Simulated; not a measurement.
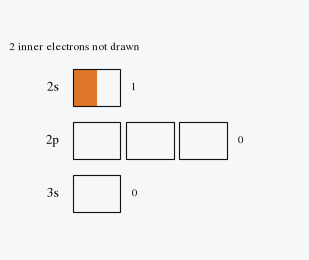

The outer shells as the input fills them: a box for each of the 2l + 1 orbitals, shaded by the share of the shell that is filled, with the electron count at the right.

## Atomic calculation for Li

System: a free Li atom in the configuration [He] 2s1 (high spin).
Method: non-relativistic Kohn-Sham, exchange-only PBE, spin-polarised, spherical densities, point nucleus (the in-house radial solver).

Input file:
```
Z 3
configuration [He] 2s1 2p0 3s0
relativity non-relativistic
functional pbe,
spin polarised
nucleus point
```

Energies in input and log are in hartree, lengths in bohr.

Log:
```
1s      1   1.0000          -1.87401543
2s      1   1.0000          -0.10918300
2p      1   0.0000          -0.04251407
3s      1   0.0000          -0.00520610
1s      2   1.0000          -1.86464279
2s      2   0.0000          -0.01003956
2p      2   0.0000           0.00090583
3s      2   0.0000           0.00052533
Etot -7.411384923468786
Ekin 7.411384923181396
Encl -17.114352705926144
Eh 4.039397006436953
Exc -1.7478141471609914
err 1.6406390056592144e-09
it 14
```

Slater integrals of the outer shells (hartree):

| integral | value |
| --- | --- |
| F0(2s,2s) | 0.2359 |
| F0(2s,1s) | 0.3309 |
| G0(2s,1s) | 0.0187 |
| F0(2s,2p) | 0.2046 |
| G1(2s,2p) | 0.1259 |
| F0(1s,1s) | 1.6286 |
| F0(1s,2p) | 0.2595 |
| G1(1s,2p) | 0.0103 |

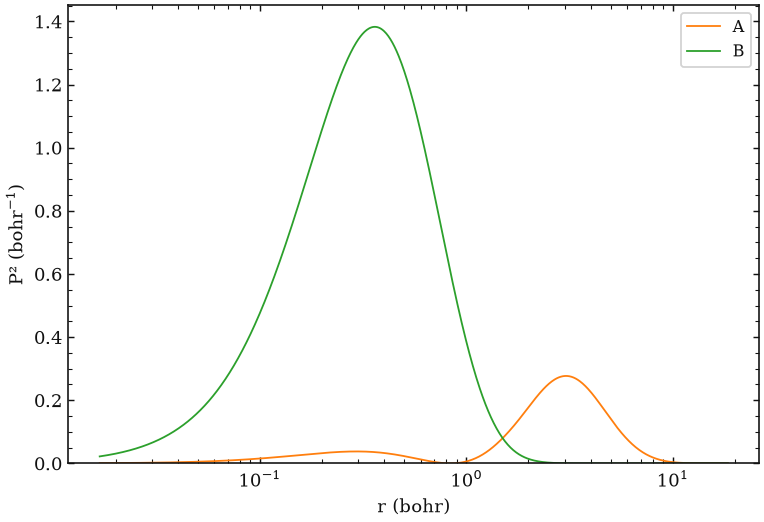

The radial probability densities P² of 1s up and 2s up. A is 2s up; B is 1s up. 1s up: outer maximum at 0.360 bohr, ⟨r⟩ = 0.584 bohr, 0 nodes, eigenvalue −51.0 eV; 2s up: outer maximum at 3.04 bohr, ⟨r⟩ = 3.85 bohr, 1 node, eigenvalue −2.97 eV.

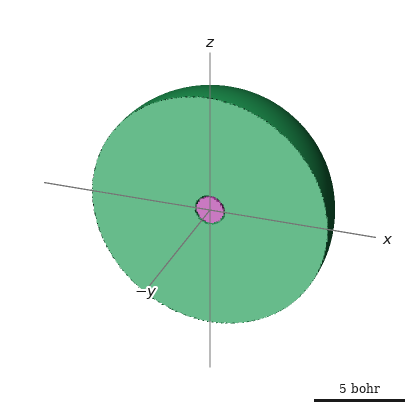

The 2s orbital of up spin. The surface of constant |ψ| that holds about 95 % of the electron is drawn, green where ψ is positive and pink where it is negative, with the half in front of the xz plane cut away and the cut face painted. The radial function comes from the spherical calculation and is multiplied by a real spherical harmonic; the overall sign is chosen so that the largest lobe of P(r) is positive. It has no angular node and 1 radial node, at r = 0.839 bohr. The outermost maximum of P² lies at 3.04 bohr, ⟨r⟩ = 3.85 bohr, 90 % of the charge lies within 6.10 bohr, and the eigenvalue is −2.97 eV, with 1 electron in the shell for this spin.

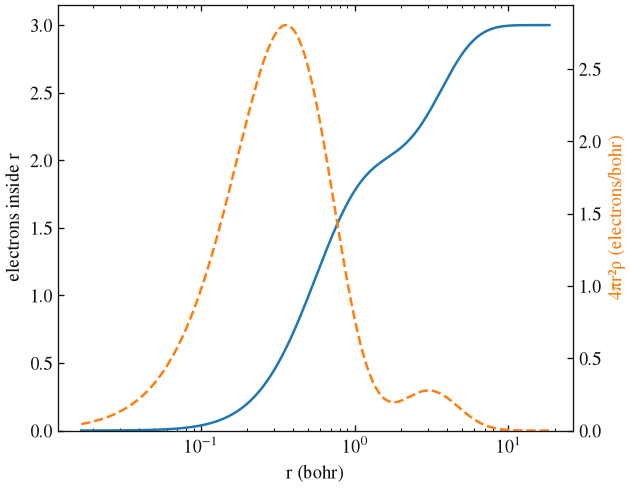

The number of electrons inside radius r (solid) and the radial density 4πr²ρ (dashed). The count levels off at 3 electrons. Half of them lie within 0.753 bohr, 90 % within 4.48 bohr and 99 % within 7.69 bohr. The radial density has a minimum at 1.80 bohr, where the count stands at 2.1; this parts the shells that the density resolves.

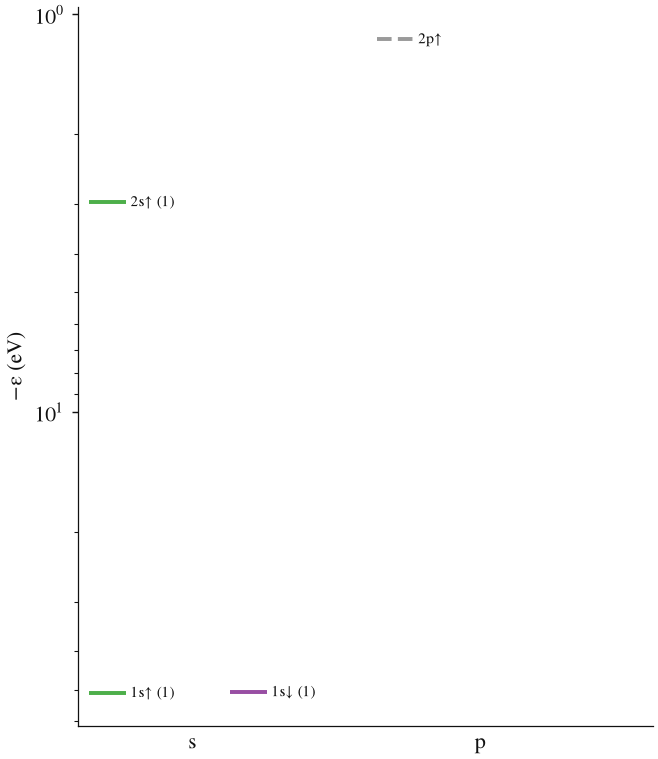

The occupied levels and a few empty ones, on a logarithmic scale of binding energy, are drawn by angular momentum (occupations in brackets, up spins at the left of each column and down spins at the right, empty levels dashed). The highest occupied level is 2s up at −2.97 eV. From the top down the occupied levels run 2s up (−2.97 eV), 1s down (−50.7 eV), 1s up (−51.0 eV). The lowest empty level drawn is 2p up at −1.16 eV. The largest exchange splitting (down less up) among the shells drawn in both spins is that of 1s, 0.255 eV. The measured ionisation energy (NIST) is 5.39 eV; minus the highest level, 2.97 eV, lies 45 % below it, as is usual for a semilocal functional, whose potential decays too fast.

Key numbers:

| quantity | value |
| --- | --- |
| outcome | converged |
| total energy | −7.411385 hartree |
| kinetic energy | 7.411385 hartree |
| electron–nucleus energy | −17.114353 hartree |
| Hartree energy | 4.039397 hartree |
| exchange–correlation energy | −1.747814 hartree |
| radius at density 0.001 e/bohr³ | 4.14 bohr |
| SCF iterations | 14 |
| hardware | 1 CPU thread, shared host |

Time and hardware: the run behind this needed 0.06 s on one thread (processor not recorded).
